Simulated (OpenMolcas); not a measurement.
# Multiconfigurational calculation, with input and output: Pa⁴⁺

Pa⁴⁺, among 8 point charges of −1.5 e at 2.24 Å, hexagonal bipyramid (D6h), axial distortion 1.01, whose field is part of the energies. Computed at this level: state-averaged SS-CASPT2, IPEA shift 0.25, imaginary shift 0.1 hartree, closed shells 6s 6p correlated, active space 1 electron in the shell 5f, basis ANO-RCC-VDZP, DKH2 scalar Hamiltonian, spin-orbit coupling by RASSI with atomic mean-field integrals (OpenMolcas).

## The input
```
&GATEWAY
Coord
1

Pa 0.0 0.0 0.0
Basis=ANO-RCC-VDZP
Group=XYZ
NoMove
AngMom=0.0 0.0 0.0
AMFI
XField
4 Angstrom 0
2.240000 0.000000 0.000000 -1.500000
1.120000 1.939897 0.000000 -1.500000
1.120000 -1.939897 0.000000 -1.500000
0.000000 0.000000 2.262400 -1.500000
&SEWARD
&RASSCF
FileOrb=start.orb
Symmetry=2
Spin=2
nActEl=1 0 0
Inactive=21 22
Ras2=0 7
CIRoot=7 7 1
SDav=7
CIMx=300
Iter=120 100
PrWF=0.3
OrbListing=Nothing
MaxOrb=0
>>> COPY $Project.JobIph JOB001
&RASSI
NrOfJobIphs=1 7
1 2 3 4 5 6 7
IphNames
JOB001
EJob
SpinOrbit
DIPRint=1.0
SOCoupling=1000.0
Subsets=2
Property=9
'ANGMOM' 1 'ANGMOM' 2 'ANGMOM' 3 'MLTPL  1' 1 'MLTPL  1' 2 'MLTPL  1' 3
'AMFI' 1 'AMFI' 2 'AMFI' 3
SOProperty=3
'ANGMOM' 1 'ANGMOM' 2 'ANGMOM' 3
>>> COPY JOB001 $Project.JobIph
&CASPT2
Multistate=7 1 2 3 4 5 6 7
NoMult
Frozen=20 19
IPEA=0.25
Imaginary=0.1
MaxIter=60
WThr=0.0 0.3 0.05
PrWF=0.5
NoMix
```

The file start.orb holds starting orbitals from an earlier step. A driver script formed the levels outside the program, from RASSI's spin-orbit matrix and the CASPT2 energies (for multi-state variants, the effective Hamiltonian), averaged over the components of each term or state. The log and the time are those of the CASPT2 step.

Hardware: 1 thread of Arm Neoverse V2, 24 GiB of memory available, shared host.

Command:
```bash
OMP_NUM_THREADS=1 MOLCAS_MEM=2252 MOLCAS_PROJECT=a pymolcas a.inp > a.log  # once for each step of the input, in one work folder
```

## The program's output (extracts)
```
--- CASPT2 ---
Orbital specifications:
      -----------------------

      Symmetry species                           1   2
                                                ag  au
      Frozen orbitals                           20  19
      Inactive orbitals                          1   3
      Active orbitals                            0   7
      Secondary orbitals                        21  13
      Deleted orbitals                           0   0
      Number of basis functions                 42  42
Type of calculation                        SS-CASPT2
      Fock operator                              state-specific
      IPEA shift                                 0.25
      Real shift                                 0.00
      Imaginary shift                            0.10
      The input orbitals will be transformed to quasi-canonical
Reference energy:      -27186.7574230445
      E2 (Non-variational):      -0.1536025038
      Shift correction:          -0.0001564960
      E2 (Variational):          -0.1537589998
      Total energy:          -27186.9111820443
      Residual norm:              0.0000001071
      Reference weight:           0.95486
      Contributions to the CASPT2 correlation energy
      Active & Virtual Only:         -0.0000000001
      One Inactive Excited:          -0.0329753394
      Two Inactive Excited:          -0.1206271644
Reference energy:      -27186.7574230432
      E2 (Non-variational):      -0.1536297022
      Shift correction:          -0.0001567420
      E2 (Variational):          -0.1537864442
      Total energy:          -27186.9112094874
      Residual norm:              0.0000001111
      Reference weight:           0.95483
      Contributions to the CASPT2 correlation energy
      Active & Virtual Only:         -0.0000000001
      One Inactive Excited:          -0.0330025378
      Two Inactive Excited:          -0.1206271644
::    CASPT2 Root  1     Total energy: -27186.91118204
::    CASPT2 Root  2     Total energy: -27186.91120949
::    CASPT2 Root  3     Total energy: -27186.90815503
::    CASPT2 Root  4     Total energy: -27186.90815691
::    CASPT2 Root  5     Total energy: -27186.90257175
::    CASPT2 Root  6     Total energy: -27186.89048899
::    CASPT2 Root  7     Total energy: -27186.88334239
```

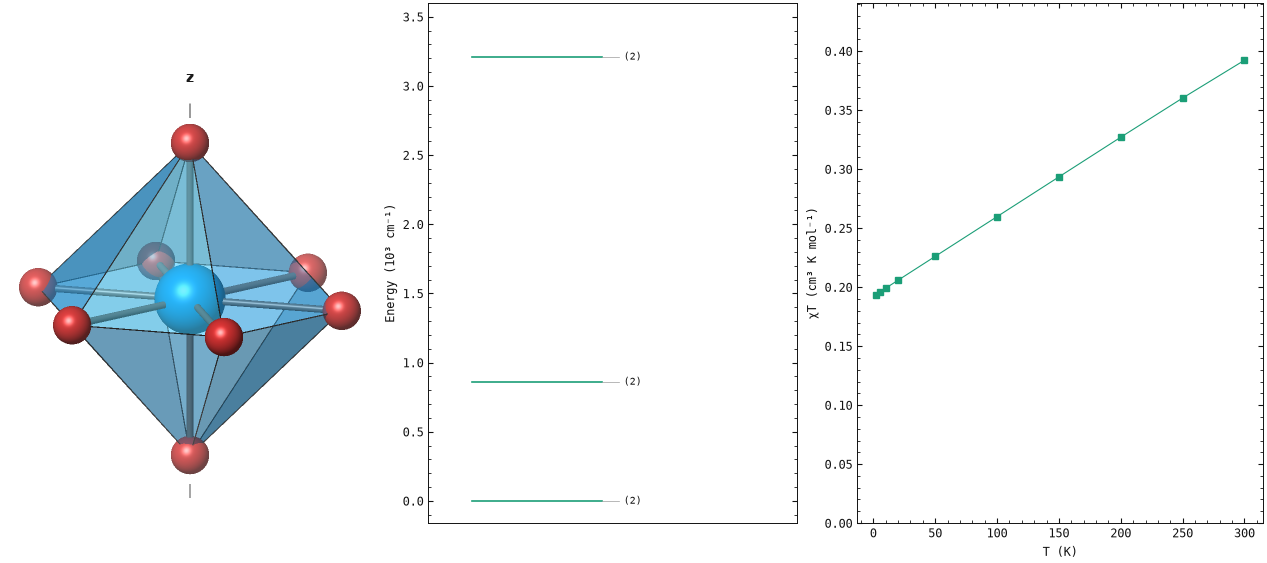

Figure 1. Pa⁴⁺ (5f) among 8 point charges of −1.5 e at 2.24 Å, arranged as: hexagonal bipyramid (D6h), axial distortion 1.01, with its levels and susceptibility. Labels give the representation in O, Td, D4 or D3 as the site allows (double group for half-integer spin) where it could be assigned and, in brackets, the degeneracy; spin-free states, where drawn, share the zero of the spin-orbit levels. Powder susceptibility by Van Vleck's formula. The ground level is a Kramers doublet, 100 % from states of spin multiplicity 2, effective J = 2.50, with |mJ| = 3/2 the largest share (100 %). Its principal g values are 0.00, 0.00 and 2.48, easy-axis. The next level lies at 860 cm⁻¹. The lowest J multiplet spreads over 3,210 cm⁻¹. χT is 0.194 cm³ K mol⁻¹ at 2 K and 0.392 at 300 K, an effective moment of 1.77 μB.

## Summary

```tsv
quantity	value
outcome	converged
energy of the lowest spin-free term	−27186.91120 hartree
energy of the lowest spin-orbit level	−27186.92648 hartree
CASPT2 correlation energy	−0.1538 hartree
largest spread among components of a term	6.0 cm⁻¹
lowest reference weight	0.954
wall time	1.4 s
```

## Remarks

Caveats: point charges have no covalency.
